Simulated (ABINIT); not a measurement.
# YSn$_{3}$: positron calculation (part 1 of 2)

The run: positron calculation of YSn$_{3}$ (Pm-3m, 4 atoms in the cell). Method and program: Kohn-Sham DFT of a periodic cell, LDA, JTH PAW LDA v2.0, no spin polarisation (ABINIT 10.8.3).

The structure derives from a Materials Project entry.

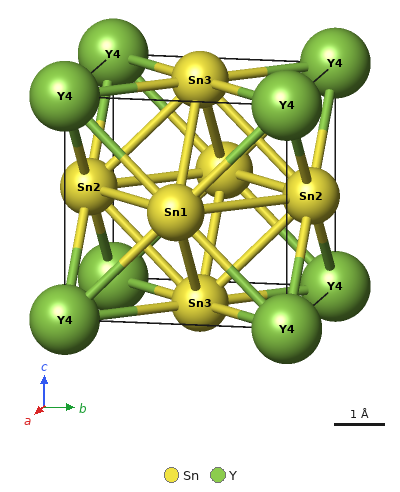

**Figure 1.** The structure (ball-and-stick view of the cell of the calculation, seen slightly off an axis; atoms are numbered from 1 in the order of the input). An atom can appear more than once, as a periodic image. Near neighbours in the periodic cell (some may lie outside the picture): Sn has 8 Sn at 3.25 Å and 4 Y at 3.25 Å; Y has 12 Sn at 3.25 Å.

Results in brief

| quantity | value |
| --- | --- |
| outcome | converged |
| space group (tolerance 0.01 Å) | Pm-3m (221) |
| electrons treated | 53 |
| free energy | −6763.2035 eV |
| positron lifetime (one of the program's estimates) | 173.8 ps |
| Fermi energy | 8.672 eV |
| gap on the k-point mesh | none (metallic) |
| pressure | 0.16 GPa |
| largest force (length of the vector) | under 0.001 eV/Å |
| hardware | 1 thread of AMD EPYC (Zen 5), 32 GiB of memory available, shared host |
| wall time | 22 s |
| peak memory | 0.13 GiB |

Notes

Points of doubt noted for this run: PAW basis incomplete for positron.

Input
```
# Datasets
ndtset 2

# Pseudopotentials
pp_dirpath "./"
pseudos "Sn.LDA_PW-JTH.xml, Y.LDA_PW-JTH.xml"

# Structure
acell 8.6785712147 8.6785712147 8.6785712147
rprim
     1.0000000000     0.0000000000     0.0000000000
     0.0000000000     1.0000000000     0.0000000000
     0.0000000000     0.0000000000     1.0000000000
ntypat 2
znucl 50 39
natom 4
typat 1 1 1 2
chkprim 0
chksymtnons 0
tolsym 1.0e-6
xred
            0.0            1/2            1/2
            1/2            0.0            1/2
            1/2            1/2            0.0
            0.0            0.0            0.0

# Plane-wave basis
ecut 598.650497 eV
pawecutdg 44.0
ecutsm 0.5

# Exchange and correlation
ixc 7

# SCF cycle
nstep 80

# Output
iomode 3
prteig 0
prtebands 0
prtwf 0

# Dataset 1: electrons
kptopt1 1
ngkpt1 4 4 4
nshiftk1 1
shiftk1 0.0 0.0 0.0
nband1 32
occopt1 3
tsmear1 0.136 eV
tolvrs1 1.0e-10
prtden1 1

# Dataset 2: positron in the electrons' density
positron2 1
ixcpositron2 11
getden2 1
kptopt2 0
nkpt2 1
kpt2 0.0 0.0 0.0
nband2 1
occopt2 2
occ2 1.0
posocc2 1.0
toldfe2 1.0e-7
nline2 10
nnsclo2 2
optforces2 0
optstress2 0
prtden2 0
```

Command:
```bash
abinit run.abi > log 2>&1
```

What the program printed
```
.Version 10.8.3 of ABINIT
 DATASET    1 : space group Pm -3 m (#221); Bravais cP (primitive cubic)
================================================================================
 Values of the parameters that define the memory need for DATASET  1.
     intxc =       0    ionmov =       0      iscf =      17    lmnmax =      18
     lnmax =       6     mgfft =      40  mpssoang =       3    mqgrid =    3001
     natom =       4  nloc_mem =       2    nspden =       1   nspinor =       1
    nsppol =       1      nsym =      48    n1xccc =       1    ntypat =       2
    occopt =       3   xclevel =       1
       mpw =        3238          nfft =       64000          nkpt =          10
 PAW method is used; the additional fine FFT grid is defined by:
   mgfftf=        54    nfftf =    157464
================================================================================
================================================================================

 DATASET    2 : space group Pm -3 m (#221); Bravais cP (primitive cubic)
================================================================================
 Values of the parameters that define the memory need for DATASET  2.
     intxc =       0    ionmov =       0      iscf =      17    lmnmax =      18
     lnmax =       6     mgfft =      40  mpssoang =       3    mqgrid =    3001
     natom =       4  nloc_mem =       2    nspden =       1   nspinor =       1
    nsppol =       1      nsym =      48    n1xccc =       1    ntypat =       2
    occopt =       2   xclevel =       1
       mpw =        1596          nfft =       64000          nkpt =           1
 PAW method is used; the additional fine FFT grid is defined by:
   mgfftf=        54    nfftf =    157464
================================================================================
================================================================================

--------------------------------------------------------------------------------
------------- Echo of variables that govern the present computation ------------
--------------------------------------------------------------------------------
 -outvars: echo values of preprocessed input variables --------
            acell      8.6785712147E+00  8.6785712147E+00  8.6785712147E+00 Bohr
              amu      1.18710000E+02  8.89058500E+01
          chkprim           0
      chksymtnons           0
             ecut      2.20000000E+01 Hartree
           ecutsm      5.00000000E-01 Hartree
           getden1          0
           getden2          1
              ixc           7
      ixcpositron1          1
      ixcpositron2         11
           jdtset        1    2
           kptopt1          1
           kptopt2          0
         kptrlatt        4    0    0      0    4    0      0    0    4
          kptrlen1     3.47142849E+01
          kptrlen2     3.00000000E+01
            natom           4
            nband1         32
            nband2          1
           ndtset           2
            ngfft          40      40      40
          ngfftdg          54      54      54
             nkpt1         10
             nkpt2          1
            nline1          4
            nline2         10
           nnsclo1          0
           nnsclo2          2
            nstep          80
             nsym          48
           ntypat           2
           occopt1          3
           occopt2          2
        optforces1          2
        optforces2          0
        optstress1          1
        optstress2          0
        pawecutdg      4.40000000E+01 Hartree
         positron1          0
         positron2          1
           prtden1          1
           prtden2          0
        prtebands           0
           prteig           0
            prtwf           0
           shiftk1     0.00000000E+00  0.00000000E+00  0.00000000E+00
           shiftk2     5.00000000E-01  5.00000000E-01  5.00000000E-01
          spgroup         221
           toldfe1     0.00000000E+00 Hartree
           toldfe2     1.00000000E-07 Hartree
           tolsym      1.00000000E-06
           tolvrs1     1.00000000E-10
           tolvrs2     0.00000000E+00
           tsmear1     4.99790782E-03 Hartree
           tsmear2     1.00000000E-02 Hartree
            typat      1  1  1  2
           useylm           1
           xangst      0.0000000000E+00  2.2962510535E+00  2.2962510535E+00
                       2.2962510535E+00  0.0000000000E+00  2.2962510535E+00
                       2.2962510535E+00  2.2962510535E+00  0.0000000000E+00
                       0.0000000000E+00  0.0000000000E+00  0.0000000000E+00
            xcart      0.0000000000E+00  4.3392856073E+00  4.3392856073E+00
                       4.3392856073E+00  0.0000000000E+00  4.3392856073E+00
                       4.3392856073E+00  4.3392856073E+00  0.0000000000E+00
                       0.0000000000E+00  0.0000000000E+00  0.0000000000E+00
             xred      0.0000000000E+00  5.0000000000E-01  5.0000000000E-01
                       5.0000000000E-01  0.0000000000E+00  5.0000000000E-01
                       5.0000000000E-01  5.0000000000E-01  0.0000000000E+00
                       0.0000000000E+00  0.0000000000E+00  0.0000000000E+00
            znucl       50.00000   39.00000

================================================================================

 chkinp: Checking input parameters for consistency, jdtset=   1.

 chkinp: Checking input parameters for consistency, jdtset=   2.

================================================================================
== DATASET  1 ==================================================================

--- !DatasetInfo
iteration_state: {dtset: 1, }
dimensions: {natom: 4, nkpt: 10, mband: 32, nsppol: 1, nspinor: 1, nspden: 1, mpw: 3238, }
cutoff_energies: {ecut:  22.0, pawecutdg:  44.0, }
electrons: {nelect:   5.30000000E+01, charge:   0.00000000E+00, occopt:   3.00000000E+00, tsmear:   4.99790782E-03, }
meta: {optdriver: 0, ionmov: 0, optcell: 0, iscf: 17, paral_kgb: 0, }
...

 Exchange-correlation functional for the present dataset will be:
  LDA: Perdew-Wang 92 LSD fit to Ceperley-Alder data - ixc=7
  J.P.Perdew and Y.Wang, PRB 45, 13244 (1992)

 Real(R)+Recip(G) space primitive vectors, cartesian coordinates (Bohr,Bohr^-1):
 R(1)=  8.6785712  0.0000000  0.0000000  G(1)=  0.1152263  0.0000000  0.0000000
 R(2)=  0.0000000  8.6785712  0.0000000  G(2)=  0.0000000  0.1152263  0.0000000
 R(3)=  0.0000000  0.0000000  8.6785712  G(3)=  0.0000000  0.0000000  0.1152263
 Unit cell volume ucvol=  6.5364914E+02 bohr^3
 Angles (23,13,12)=  9.00000000E+01  9.00000000E+01  9.00000000E+01 degrees

 Coarse grid specifications (used for wave-functions):

 getcut: wavevector=  0.0000  0.0000  0.0000  ngfft=  40  40  40
         ecut(hartree)=     22.000   => boxcut(ratio)=   2.18291

 Fine grid specifications (used for densities):

 getcut: wavevector=  0.0000  0.0000  0.0000  ngfft=  54  54  54
         ecut(hartree)=     44.000   => boxcut(ratio)=   2.08379

--- Pseudopotential description ------------------------------------------------
- pspini: atom type   1  psp file is ./Sn.LDA_PW-JTH.xml
 Pseudopotential format is: paw10
 basis_size (lnmax)=  6 (lmn_size= 18), orbitals=   0   0   1   1   2   2
 Spheres core radius: rc_sph= 2.51086398
 Shapefunction is BESSEL type: shapef(r,l)=aa(1,l)*jl(q(1,l)*r)+aa(2,l)*jl(q(2,l)*r)
 Radius for shape functions =  1.40702157
 Compensation charge density is not taken into account in XC energy/potential

- pspini: atom type   2  psp file is ./Y.LDA_PW-JTH.xml
 Pseudopotential format is: paw10
 basis_size (lnmax)=  6 (lmn_size= 18), orbitals=   0   0   1   1   2   2
 Spheres core radius: rc_sph= 2.22006614
 Shapefunction is BESSEL type: shapef(r,l)=aa(1,l)*jl(q(1,l)*r)+aa(2,l)*jl(q(2,l)*r)
 Radius for shape functions =  1.86063522
 Compensation charge density is not taken into account in XC energy/potential

   4.71608176E+03                                ecore*ucvol(ha*bohr**3)
--------------------------------------------------------------------------------

================================================================================

--- !BeginCycle
iteration_state: {dtset: 1, }
solver: {iscf: 17, nstep: 80, nline: 4, wfoptalg: 10, }
tolerances: {tolvrs: 1.00E-10, }
...

     iter   Etot(hartree)      deltaE(h)  residm     nres2
 ETOT  1  -248.29023068890    -2.483E+02 1.812E-01 4.321E+00
 ETOT  2  -248.54441713312    -2.542E-01 2.666E-02 1.206E+00
 ETOT  3  -248.54354481847     8.723E-04 4.604E-03 3.254E-01
 ETOT  4  -248.54314459392     4.002E-04 2.509E-03 2.850E-03
 ETOT  5  -248.54314862857    -4.035E-06 1.572E-03 2.844E-03
 ETOT  6  -248.54314300575     5.623E-06 1.018E-03 4.257E-05
 ETOT  7  -248.54314291283     9.292E-08 5.680E-04 4.596E-06
 ETOT  8  -248.54314292375    -1.092E-08 4.560E-04 1.212E-06
 ETOT  9  -248.54314292475    -9.925E-10 3.333E-04 4.785E-07
 ETOT 10  -248.54314292450     2.406E-10 2.940E-04 7.705E-09
 ETOT 11  -248.54314292494    -4.402E-10 2.084E-04 2.338E-09
 ETOT 12  -248.54314292518    -2.307E-10 1.769E-04 2.546E-10
 ETOT 13  -248.54314292532    -1.429E-10 1.230E-04 9.832E-12

 At SCF step   13       nres2   =  9.83E-12 < tolvrs=  1.00E-10 =>converged.

 Cartesian components of stress tensor (hartree/bohr^3)
  sigma(1 1)= -5.43135616E-06  sigma(3 2)=  0.00000000E+00
  sigma(2 2)= -5.43135616E-06  sigma(3 1)=  0.00000000E+00
  sigma(3 3)= -5.43135616E-06  sigma(2 1)=  0.00000000E+00

--- !ResultsGS
iteration_state: {dtset: 1, }
comment   : Summary of ground state results
lattice_vectors:
- [  8.6785712,   0.0000000,   0.0000000, ]
- [  0.0000000,   8.6785712,   0.0000000, ]
- [  0.0000000,   0.0000000,   8.6785712, ]
lattice_lengths: [   8.67857,    8.67857,    8.67857, ]
lattice_angles: [ 90.000,  90.000,  90.000, ] # degrees, (23, 13, 12)
lattice_volume:   6.5364914E+02
convergence: {deltae: -1.429E-10, res2:  9.832E-12, residm:  1.230E-04, diffor: null, }
etotal    :  -2.48543143E+02
entropy   :   0.00000000E+00
fermie    :   3.18706013E-01
cartesian_stress_tensor: # hartree/bohr^3
- [ -5.43135616E-06,   0.00000000E+00,   0.00000000E+00, ]
- [  0.00000000E+00,  -5.43135616E-06,   0.00000000E+00, ]
- [  0.00000000E+00,   0.00000000E+00,  -5.43135616E-06, ]
pressure_GPa:   1.5980E-01
xred      :
- [  0.0000E+00,   5.0000E-01,   5.0000E-01, Sn]
- [  5.0000E-01,   0.0000E+00,   5.0000E-01, Sn]
- [  5.0000E-01,   5.0000E-01,   0.0000E+00, Sn]
- [  0.0000E+00,   0.0000E+00,   0.0000E+00,  Y]
cartesian_forces: # hartree/bohr
- [ -0.00000000E+00,  -0.00000000E+00,  -0.00000000E+00, ]
- [ -0.00000000E+00,  -0.00000000E+00,  -0.00000000E+00, ]
- [ -0.00000000E+00,  -0.00000000E+00,  -0.00000000E+00, ]
- [ -0.00000000E+00,  -0.00000000E+00,  -0.00000000E+00, ]
force_length_stats: {min:   0.00000000E+00, max:   0.00000000E+00, mean:   0.00000000E+00, }
...

 Integrated electronic density in atomic spheres:
 ------------------------------------------------
 Atom  Sphere_radius  Integrated_density
    1        2.51086         12.00167211
    2        2.51086         12.00167211
    3        2.51086         12.00167211
    4        2.22007          8.10144947

================================================================================

 ----iterations are completed or convergence reached----
```
